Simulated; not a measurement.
# TiFe: elastic constants

Aim: for TiFe, find the equilibrium cell, relax to small forces and stress and get the elastic tensor.

Method: DFT LDA, scalar-relativistic, plane waves, PAW.

**1. The structure to begin with**

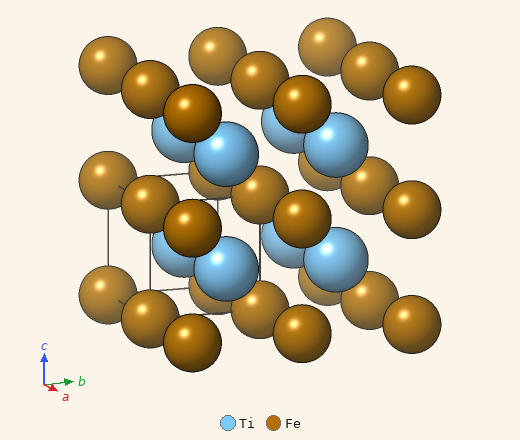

The starting structure, seen slightly off an axis (titanium blue, iron orange). 2×2×2 cells are drawn. Atoms on the faces are drawn again on the opposite ones.

Coordinates:

```cif
data_structure
_symmetry_space_group_name_H-M 'P 1'
_symmetry_Int_Tables_number 1
_cell_length_a 2.9760
_cell_length_b 2.9760
_cell_length_c 2.9760
_cell_angle_alpha 90.000
_cell_angle_beta 90.000
_cell_angle_gamma 90.000
_cell_volume 26.36
loop_
_atom_site_label
_atom_site_type_symbol
_atom_site_fract_x
_atom_site_fract_y
_atom_site_fract_z
_atom_site_occupancy
Ti1 Ti 0.50000 0.50000 0.50000 1
Fe1 Fe 0.00000 0.00000 0.00000 1
```

Source of the structure: the Crystallography Open Database.

**2. Probe: one point at the start**

input.yaml reads:

```yaml
crystal:
  lattice:
    - [2.976, 0.0, 0.0]
    - [0.0, 2.976, 0.0]
    - [0.0, 0.0, 2.976]
  atoms:
    - { symbol: Ti, position: [0.5, 0.5, 0.5] }
    - { symbol: Fe, position: [0.0, 0.0, 0.0] }
basis:
  ecutwfc: 420
kpoints:
  mp_grid: { grid: [6, 6, 6] }
hamiltonian:
  xc: lda
scf:
  occupations: { method: gaussian, width: 0.1 }
output:
  forces: true
  stress: true
  eigenvalues: true
```

The run is started by

```console
$ dft run input.yaml --threads 1 --pin off --max-ram 2560MiB --backend cpu --events-out ev --progress --plain --runs-dir out
```

Log, cut to the lines that bear on the results:

```text
[...]
SCF converged after 6 iterations
Free energy (F): -6871.170713 eV
[...]
E sigma→0 (E₀):  -6871.166292 eV
Entropy (-TS):   -0.008841 eV (-4.421 meV/atom)
Fermi energy:    16.640687 eV
[...]
--- Forces (eV/Å), atoms counted from 1 ---
  atom   1  Ti     0.00000000    -0.00000000    -0.00000000
  atom   2  Fe    -0.00000000     0.00000000     0.00000000
[...]
--- Stress (GPa, compression-positive) ---
      -16.732718       0.000000       0.000000
        0.000000     -16.732718       0.000000
        0.000000       0.000000     -16.732718
  P = ⅓ Tr σ = -16.7327 GPa (-167.327 kbar)
--- Band table (eV; the first three rows and the last of 20) ---
  k-point 0: bands = ["-69.4449", "-39.6647", "-35.8925", "-35.8925", "-35.8925", "-16.0714", "-16.0714", "-16.0714", "9.3139", "12.9995", "12.9995", "15.6928", "15.6928", "15.6928", "17.8598", "17.8598", "19.7599", "19.7599"]
[...]
```

It took 1.8 s on 1 thread of Intel Xeon at 2.50GHz (Skylake/Cascade Lake), shared host; peak memory 0.31 GiB.

Read-out: pressure -16.7 GPa, largest force 0.00 eV/Å, gap on this mesh none (metal). Stress or forces are large, so a loose relaxation on a coarse mesh comes first.

**3. Rough relaxation on the coarse mesh**

Edit input.yaml of step 2 so:

```diff
@@ -20 +20,6 @@
   eigenvalues: true
+relax:
+  adjacent_minimum: "off"
+  f_tol: 0.05
+  max_steps: 80
+  cell: { stress_tol: 0.5 }
```

The run is started by

```console
$ dft run input.yaml --threads 1 --pin off --max-ram 2560MiB --backend cpu --events-out ev --progress --plain --runs-dir out
```

Log:

```text
Warning: RAYON_NUM_THREADS=1 ignored (pool sized by the plan → 1); use --threads N
Engine: dft, x86_64-unknown-linux-gnu
Pseudopotentials: kind: paw
Pseudopotential: Ti, paw, valence charge 12, recommended cutoff 420 eV (normal), Ti.paw
Pseudopotential: Fe, paw, valence charge 16, recommended cutoff 420 eV (normal), Fe.paw
Functional definition: SPW92
  exchange = slater_x
  correlation = pw_c
Crystal: 2 atoms, lattice volume = 26.357 Å³
Basis set: ecut = 420 eV, 485 PW (Γ)
Bands: 18, of which v1, the nominal top of the filled ones, is band 14 counted from 1 (13 counted from 0)
Symmetry: 48 space group operations
Space group: Pm-3m (ITA 221), of the structure as read, at distance tolerance 3.0e-5 Å
k-points: 20 of 216
Non-local potential: Ti, projectors of the file, l = 0: 3, l = 1: 2, l = 2: 3, l = 3: 1
Non-local potential: Fe, projectors of the file, l = 0: 3, l = 1: 2, l = 2: 3, l = 3: 1
PAW form: soft (Blöchl's): semilocal exchange-correlation on the pseudo side does not see the compensation charge
PAW frozen core: Ti, regenerated for the run's functional, and the local potential with it (the file was generated under x = pbe(κ = 0.804, μ = 0.2195149727645171), c = pbe(β = 0.06672455060314922))
PAW frozen core: Fe, regenerated for the run's functional, and the local potential with it (the file was generated under x = pbe(κ = 0.804, μ = 0.2195149727645171), c = pbe(β = 0.06672455060314922))
PAW one-centre angular grid: Ti, 590 points (default); XC on 64 Gauss nodes
PAW one-centre angular grid: Fe, 590 points (default); XC on 64 Gauss nodes
Initial density: superposition of atomic densities (neutral atoms: chi_scale 0, normalization atom), corrected by the library's trained network
Initial wavefunctions: pseudopotential atomic-orbital guess
Functional: x = slater, c = lda
SCF iter   1: F=—  HF=-6871.173351 eV  |F-HF|=—  |Δ(HF+E_count)|=         —  Δρ=1.36e-2  dr2=2.59e-2  ethr=1.77e-3  ⟨swp⟩=3.9  Hψ=1345  notcnv=0
preconditioner: auto → none  [metal: Δε(μ)=0.037 eV  Ē_g=3.609 eV  σ=0.100 eV  W_gap=0.20  n_scr=6 (ndim 8)  ℏωp=25.1 eV  f_vac=0.000  D(μ)=1.64/eV (n_scr^D=18)  sad-step TF]
SCF iter   2: F=—  HF=-6871.170935 eV  |F-HF|=—  |Δ(HF+E_count)|=   2.42e-3  Δρ=4.77e-3  dr2=2.01e-3  ethr=9.26e-5  ⟨swp⟩=2.0  Hψ=593  notcnv=0
SCF iter   3: F=—  HF=-6871.170734 eV  |F-HF|=—  |Δ(HF+E_count)|=   2.01e-4  Δρ=9.64e-4  dr2=7.39e-5  ethr=7.17e-6  ⟨swp⟩=1.6  Hψ=513  notcnv=0
SCF iter   4: F=—  HF=-6871.170714 eV  |F-HF|=—  |Δ(HF+E_count)|=   2.03e-5  Δρ=2.30e-4  dr2=1.05e-5  ethr=2.64e-7  ⟨swp⟩=2.2  Hψ=530  notcnv=0
iter 5 did not close the SCF: its close was put off for the readings that it lacked (scf_convergence_deferred on its scf_iter line)
SCF iter   5: F=-6871.170713 eV  HF=-6871.170713 eV  |F-HF|=1.24e-10  |Δ(HF+E_count)|=   7.89e-7  Δρ=1.17e-5  dr2=1.68e-8  ethr=3.75e-8  ⟨swp⟩=2.2  Hψ=450  notcnv=0
SCF iter   6: F=-6871.170713 eV  HF=-6871.170713 eV  |F-HF|=1.02e-10  |Δ(HF+E_count)|=   1.69e-9  Δρ=1.17e-6  dr2=1.80e-10  ethr=5.99e-11  ⟨swp⟩=2.0  Hψ=1200  notcnv=0
SCF 1 converged in 6 iterations: F = -6871.170713 eV  dr2 = 1.80e-10
relax step   1: F+E_penalty+E_count = -6871.17071292 eV  Δ(F+E_penalty+E_count) = +0.000e0 eV  max|allowed force component| = 1.246e-29 eV/Å  Δτ_max = 0.0000 Å  P = -16.733 GPa  Ω = 26.357 Å³  (6 SCF iters, dr2 threshold 1.00e-7 eV, accepted)
Crystal: 2 atoms, lattice volume = 23.993 Å³
Basis set: ecut = 420 eV, 461 PW (Γ)
Initial density: handed on by an earlier stage of this run
Initial wavefunctions: those handed on with the density
iter 1 solved again at ethr=1.17e-3 eV; its pass at ethr=3.10e-3 eV (dr2=3.27e-1 eV) is discarded
SCF iter   1: F=—  HF=-6871.318519 eV  |F-HF|=—  |Δ(HF+E_count)|=         —  Δρ=3.91e-2  dr2=3.28e-1  ethr=1.17e-3  ⟨swp⟩=1.0  Hψ=2031  notcnv=0
preconditioner: auto → none  [metal: Δε(μ)=0.092 eV  Ē_g=3.991 eV  σ=0.100 eV  W_gap=0.48  n_scr=6 (ndim 8)  ℏωp=26.3 eV  f_vac=0.000  D(μ)=1.26/eV (n_scr^D=18)]
SCF iter   2: F=—  HF=-6871.300143 eV  |F-HF|=—  |Δ(HF+E_count)|=   1.84e-2  Δρ=7.60e-3  dr2=1.64e-2  ethr=1.17e-3  ⟨swp⟩=1.9  Hψ=430  notcnv=0
SCF iter   3: F=—  HF=-6871.299051 eV  |F-HF|=—  |Δ(HF+E_count)|=   1.09e-3  Δρ=2.96e-3  dr2=2.20e-3  ethr=5.84e-5  ⟨swp⟩=2.2  Hψ=478  notcnv=0
SCF iter   4: F=—  HF=-6871.299044 eV  |F-HF|=—  |Δ(HF+E_count)|=   6.64e-6  Δρ=5.13e-4  dr2=2.61e-5  ethr=7.85e-6  ⟨swp⟩=1.6  Hψ=372  notcnv=0
SCF iter   5: F=—  HF=-6871.299059 eV  |F-HF|=—  |Δ(HF+E_count)|=   1.45e-5  Δρ=5.65e-5  dr2=7.49e-7  ethr=9.32e-8  ⟨swp⟩=1.8  Hψ=473  notcnv=0
SCF iter   6: F=-6871.299059 eV  HF=-6871.299059 eV  |F-HF|=7.12e-9  |Δ(HF+E_count)|=   1.10e-8  Δρ=5.79e-6  dr2=6.90e-9  ethr=7.14e-10  ⟨swp⟩=5.0  Hψ=1516  notcnv=0
SCF 2 converged in 6 iterations: F = -6871.299059 eV  dr2 = 6.90e-9
relax step   2: F+E_penalty+E_count = -6871.29905866 eV  Δ(F+E_penalty+E_count) = -1.283e-1 eV  max|allowed force component| = 1.906e-30 eV/Å  Δτ_max = 0.0000 Å  P = +0.980 GPa  Ω = 23.993 Å³  energy of the carried Pulay correction = +1.871e-3 eV  (6 SCF iters, dr2 threshold 2.00e-7 eV, accepted)
Crystal: 2 atoms, lattice volume = 24.113 Å³
iter 1 solved again at ethr=3.67e-6 eV; its pass at ethr=3.10e-3 eV (dr2=1.03e-3 eV) is discarded
SCF iter   1: F=—  HF=-6871.299315 eV  |F-HF|=—  |Δ(HF+E_count)|=         —  Δρ=2.17e-3  dr2=1.05e-3  ethr=3.67e-6  ⟨swp⟩=1.4  Hψ=1672  notcnv=0
preconditioner: auto → none  [metal: Δε(μ)=0.021 eV  Ē_g=3.964 eV  σ=0.100 eV  W_gap=0.12  n_scr=6 (ndim 8)  ℏωp=26.2 eV  f_vac=0.000  D(μ)=1.93/eV (n_scr^D=26)]
SCF iter   2: F=—  HF=-6871.299270 eV  |F-HF|=—  |Δ(HF+E_count)|=   4.47e-5  Δρ=5.71e-4  dr2=9.04e-5  ethr=3.67e-6  ⟨swp⟩=1.0  Hψ=360  notcnv=0
SCF iter   3: F=—  HF=-6871.299275 eV  |F-HF|=—  |Δ(HF+E_count)|=   4.17e-6  Δρ=1.68e-4  dr2=7.11e-6  ethr=3.23e-7  ⟨swp⟩=1.0  Hψ=360  notcnv=0
iter 4 did not close the SCF: its close was put off for the readings that it lacked (scf_convergence_deferred on its scf_iter line)
SCF iter   4: F=-6871.299275 eV  HF=-6871.299275 eV  |F-HF|=1.96e-8  |Δ(HF+E_count)|=   1.06e-7  Δρ=2.65e-5  dr2=6.53e-8  ethr=2.54e-8  ⟨swp⟩=1.6  Hψ=375  notcnv=0
iter 5 did not close the SCF: its close was put off for the readings that it lacked (scf_convergence_deferred on its scf_iter line)
SCF iter   5: F=-6871.299275 eV  HF=-6871.299275 eV  |F-HF|=2.83e-10  |Δ(HF+E_count)|=   1.28e-9  Δρ=9.00e-7  dr2=8.25e-11  ethr=2.33e-10  ⟨swp⟩=1.8  Hψ=426  notcnv=0
SCF iter   6: F=-6871.299275 eV  HF=-6871.299275 eV  |F-HF|=6.82e-11  |Δ(HF+E_count)|=  8.46e-11  Δρ=5.15e-7  dr2=3.69e-11  ethr=1.00e-12  ⟨swp⟩=1.1  Hψ=1099  notcnv=0
SCF 3 converged in 6 iterations: F = -6871.299275 eV  dr2 = 3.69e-11
relax step   3: F+E_penalty+E_count = -6871.29927452 eV  Δ(F+E_penalty+E_count) = -2.159e-4 eV  max|allowed force component| = 1.479e-30 eV/Å  Δτ_max = 0.0000 Å  P = -0.133 GPa  Ω = 24.113 Å³  energy of the carried Pulay correction = +1.772e-3 eV  (6 SCF iters, dr2 threshold 2.00e-7 eV, accepted)
Initial wavefunctions: pseudopotential atomic-orbital guess (no wavefunctions were taken with the density)
iter 1 solved again at ethr=1.93e-8 eV; its pass at ethr=3.10e-3 eV (dr2=5.40e-6 eV) is discarded
SCF iter   1: F=—  HF=-6871.298163 eV  |F-HF|=—  |Δ(HF+E_count)|=         —  Δρ=2.03e-4  dr2=2.96e-6  ethr=1.93e-8  ⟨swp⟩=3.0  Hψ=2463  notcnv=0
SCF iter   2: F=—  HF=-6871.298170 eV  |F-HF|=—  |Δ(HF+E_count)|=   7.18e-6  Δρ=1.18e-4  dr2=1.15e-6  ethr=1.06e-8  ⟨swp⟩=2.0  Hψ=642  notcnv=0
SCF iter   3: F=—  HF=-6871.298170 eV  |F-HF|=—  |Δ(HF+E_count)|=   1.91e-7  Δρ=3.75e-5  dr2=2.30e-7  ethr=4.11e-9  ⟨swp⟩=2.1  Hψ=477  notcnv=0
SCF iter   4: F=—  HF=-6871.298170 eV  |F-HF|=—  |Δ(HF+E_count)|=   3.78e-8  Δρ=4.80e-6  dr2=5.38e-9  ethr=8.22e-10  ⟨swp⟩=2.1  Hψ=483  notcnv=0
iter 5 did not close the SCF: its close was put off for the readings that it lacked (scf_convergence_deferred on its scf_iter line)
SCF iter   5: F=-6871.298170 eV  HF=-6871.298170 eV  |F-HF|=8.73e-11  |Δ(HF+E_count)|=  6.73e-11  Δρ=6.28e-7  dr2=7.78e-11  ethr=1.92e-11  ⟨swp⟩=1.0  Hψ=360  notcnv=0
SCF iter   6: F=-6871.298170 eV  HF=-6871.298170 eV  |F-HF|=1.82e-12  |Δ(HF+E_count)|=  7.28e-12  Δρ=8.23e-8  dr2=5.95e-13  ethr=1.00e-12  ⟨swp⟩=2.0  Hψ=1071  notcnv=0
SCF 4 converged in 6 iterations: F = -6871.298170 eV  dr2 = 5.95e-13
relax step   4: F+E_penalty+E_count = -6871.29816995 eV  Δ(F+E_penalty+E_count) = +1.105e-3 eV  max|allowed force component| = 5.062e-30 eV/Å  Δτ_max = 0.0000 Å  P = -0.211 GPa  Ω = 24.113 Å³  stress off target by 2.11e-1 GPa  SCF on the basis re-selected at this cell (its energy is not comparable with the rows above)  (6 SCF iters)
basis re-selected at this cell: Δ(F+E_penalty+E_count) = +1.105e-3 eV, ΔP = -0.078 GPa vs the last step (what re-selecting the basis moved, of the pressure what is left beyond the Pulay correction that the steps carried, after the strain that the cell walked since its last selection, with what the two solves' SCF thresholds leave and, on support functions, any second-order correction that the steps lacked; it is no measure of the basis error at this ecutwfc). This SCF's stress stands 2.11e-1 GPa from its target on what of the cell is left free (relax.cell.stress_tol is 5.00e-1 GPa) and its largest allowed force component is 5.06e-30 eV/Å (relax.f_tol is 5.00e-2 eV/Å): within both
SCF converged after 6 iterations
Free energy (F): -6871.298170 eV
Harris-Foulkes:  -6871.298170 eV  (|F-HF|=1.82e-12)
Internal energy: -6871.288543 eV  (E = F + TS)
E sigma→0 (E₀):  -6871.293357 eV
Entropy (-TS):   -0.009626 eV (-4.813 meV/atom)
Fermi energy:    18.527766 eV
--- Per-component energies (eV) ---
  E_band       = -307.588473
  E_kinetic    = 634.614283
  E_local      = -2813.661575  (includes V_loc(G=0)·N_el)
  E_nonlocal   = 228.994709
  E_hartree    = 1194.929516
  E_xc         = -217.579961
  E_vxc        = -278.185340  (∫ρ·V_xc dr)
  E_paw        = -2303.497586  (= ΣΔE_a)
  E_vpaw       = -469.210591  (= ΣTr[D̂ρ^β])
  E_aug_tail   = 0.000985  (compensation charges beyond the density's cutoff)
  E_ewald      = -3595.816402
  E_core_change = 0.727486  (= ΣΔE_core)
  E_smearing   = -0.009626  (= −TS)
  E_closure    = -0.000000  (closes the sum)
  Σ components = -6871.298170   (vs F -6871.298170, Δ=0.00e0)
--- Forces (eV/Å), atoms counted from 1 ---
  atom   1  Ti     0.00000000     0.00000000     0.00000000
  atom   2  Fe    -0.00000000    -0.00000000    -0.00000000
  max |Σ_I F_I| component: 9.86e-30 eV/Å
--- Stress (GPa, compression-positive) ---
       -0.210990      -0.000000      -0.000000
       -0.000000      -0.210990      -0.000000
       -0.000000      -0.000000      -0.210990
  P = ⅓ Tr σ = -0.2110 GPa (-2.110 kbar)
--- Band table (eV; the first three rows and the last of 20) ---
  k-point 0: bands = ["-67.6656", "-37.6431", "-34.1176", "-34.1176", "-34.1176", "-14.0214", "-14.0214", "-14.0214", "10.8756", "14.3597", "14.3597", "17.4153", "17.4153", "17.4153", "19.8437", "19.8437", "21.9837", "21.9837"]
  k-point 1: bands = ["-67.6644", "-37.6353", "-34.1263", "-34.1160", "-34.1160", "-14.1351", "-14.0150", "-14.0150", "11.4740", "14.6485", "14.6782", "17.3794", "17.3794", "17.5492", "19.4656", "19.9740", "21.1934", "21.1934"]
  k-point 2: bands = ["-67.6620", "-37.6198", "-34.1434", "-34.1128", "-34.1128", "-14.3573", "-14.0020", "-14.0020", "13.0412", "15.2084", "15.4306", "17.3528", "17.3528", "17.8552", "18.4964", "19.9583", "19.9694", "19.9694"]
  k-point 19: bands = ["-67.6517", "-37.4984", "-34.1641", "-34.1641", "-34.1641", "-14.3540", "-14.3540", "-14.3540", "16.2713", "16.2713", "16.2713", "16.4340", "16.4340", "16.4340", "18.5523", "18.5523", "22.2899", "22.2899"]
--- Relaxed structure (3 steps of the walk, 3 accepted, 1 SCFs on fresh bases) ---
  F+E_penalty+E_count = -6871.29816995 eV   max|allowed force component| = 5.062e-30 eV/Å   (the final SCF, on the basis selected at the relaxed cell)
  cell:  # Å, volume = 24.1128 Å³
    - [2.8890111138254357, -1.1144160813743122e-33, 3.8518598887744713e-34]
    - [-1.0823172489678582e-33, 2.8890111138254357, 0.0]
    - [3.8518598887744713e-34, 0.0, 2.8890111138254357]
  atoms:
    - { symbol: Ti, position: [0.5, 0.5, 0.5] }
    - { symbol: Fe, position: [2.3864062629364066e-39, -3.831920731314976e-50, 7.663841462629952e-50] }
```

Run time: 7.3 s. Hardware: 1 thread of Intel Xeon at 2.50GHz (Skylake/Cascade Lake), shared host; peak memory 0.32 GiB.

Step by step:

| step | E - E(step 1) (eV/cell) | largest force component (eV/Å) | pressure (GPa) | volume (Å³) |
| --- | --- | --- | --- | --- |
| 1 | 0.0000 | 0.0000 | -16.73 | 26.36 |
| 2 | -0.1283 | 0.0000 | 0.98 | 23.99 |
| 3 | -0.1286 | 0.0000 | -0.13 | 24.11 |
| 4 | -0.1275 | 0.0000 | -0.21 | 24.11 |

Step 1 is the start. Step 4 repeats the geometry before it on a plane-wave basis chosen anew for that cell, so its energy need not be comparable with the rows above.

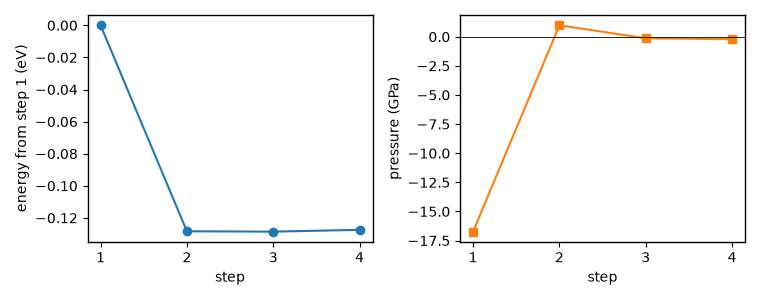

Energy and pressure along the relaxation.

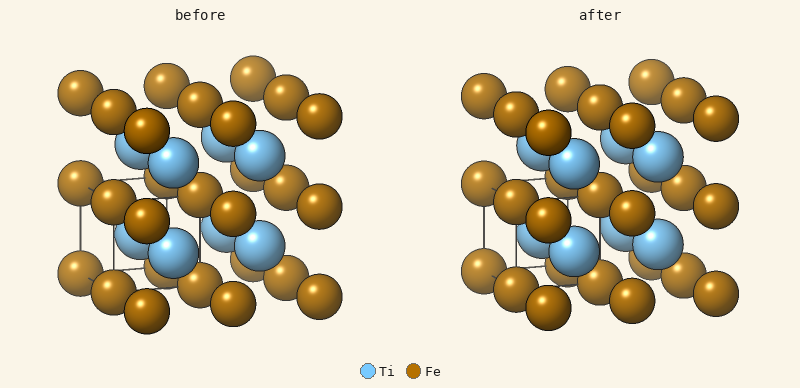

Before and after, at one scale.

|  | before | after | change |
| --- | --- | --- | --- |
| a (Å) | 2.976 | 2.889 | -2.9 % |
| b (Å) | 2.976 | 2.889 | -2.9 % |
| c (Å) | 2.976 | 2.889 | -2.9 % |
| volume (Å³/atom) | 13.18 | 12.06 | -8.5 % |
| shortest distance (Å) | 2.577 | 2.502 | -2.9 % |
| space group (0.01 Å) | Pm-3m | Pm-3m | same |

The run keeps the 48 symmetry operations of the start, so it could not have lowered the symmetry.

**4. The relaxation**

input.yaml reads:

```yaml
crystal:
  lattice:
    - [2.8890111138, 0.0, 0.0]
    - [0.0, 2.8890111138, 0.0]
    - [0.0, 0.0, 2.8890111138]
  atoms:
    - { symbol: Ti, position: [0.5, 0.5, 0.5] }
    - { symbol: Fe, position: [0.0, 0.0, 0.0] }
basis:
  ecutwfc: 420
kpoints:
  mp_grid: { grid: [14, 14, 14] }
hamiltonian:
  xc: lda
scf:
  occupations: { method: gaussian, width: 0.1 }
output:
  forces: true
  stress: true
  eigenvalues: true
relax:
  adjacent_minimum: "off"
  f_tol: 0.005
  max_steps: 80
  cell: { stress_tol: 0.05 }
```

The run is started by

```console
$ dft run input.yaml --threads 1 --pin off --max-ram 2560MiB --backend cpu --events-out ev --progress --plain --runs-dir out
```

Log, cut to the lines that bear on the results:

```text
Warning: RAYON_NUM_THREADS=1 ignored (pool sized by the plan → 1); use --threads N
[...]
[... 4 set-up lines as earlier in the session ...]
[...]
Crystal: 2 atoms, lattice volume = 24.113 Å³
Basis set: ecut = 420 eV, 461 PW (Γ)
[...]
  F+E_penalty+E_count = -6871.34217454 eV   max|allowed force component| = 2.498e-30 eV/Å   (the final SCF, on the basis selected at the relaxed cell)
  cell:  # Å, volume = 24.0241 Å³
    - [2.8854624019772275, 5.216060266048763e-34, -1.6049416203226965e-35]
    - [5.376554428081033e-34, 2.8854624019772275, -4.012354050806741e-36]
    - [-1.6049416203226965e-35, -4.012354050806741e-36, 2.8854624019772275]
  atoms:
    - { symbol: Ti, position: [0.5, 0.5, 0.5] }
    - { symbol: Fe, position: [-2.777666054388465e-36, 5.0860584492484225e-37, 5.208123852004819e-37] }
```

Wall time 25 s (1 thread of Intel Xeon at 2.50GHz (Skylake/Cascade Lake), shared host); peak memory 0.38 GiB.

Step by step:

| step | energy from step 1 (eV/cell) | largest force component (eV/Å) | pressure (GPa) | volume (Å³) |
| --- | --- | --- | --- | --- |
| 1 | 0.0000 | 0.0000 | -0.83 | 24.11 |
| 2 | -0.0003 | 0.0000 | -0.12 | 24.04 |
| 3 | -0.0003 | 0.0000 | 0.00 | 24.02 |
| 4 | -0.0003 | 0.0000 | -0.01 | 24.02 |

Step 1 is the start. Step 4 repeats the geometry before it on a plane-wave basis chosen anew for that cell, so its energy need not be comparable with the rows above.

|  | before | after | change |
| --- | --- | --- | --- |
| a (Å) | 2.889 | 2.885 | -0.1 % |
| b (Å) | 2.889 | 2.885 | -0.1 % |
| c (Å) | 2.889 | 2.885 | -0.1 % |
| volume (Å³/atom) | 12.06 | 12.01 | -0.4 % |
| shortest distance (Å) | 2.502 | 2.499 | -0.1 % |
| space group (0.01 Å) | Pm-3m | Pm-3m | same |

Forces and stress were held to the start's 48 operations: a distortion of lower symmetry was not tested.

(Part 1 of 3 ends here.)
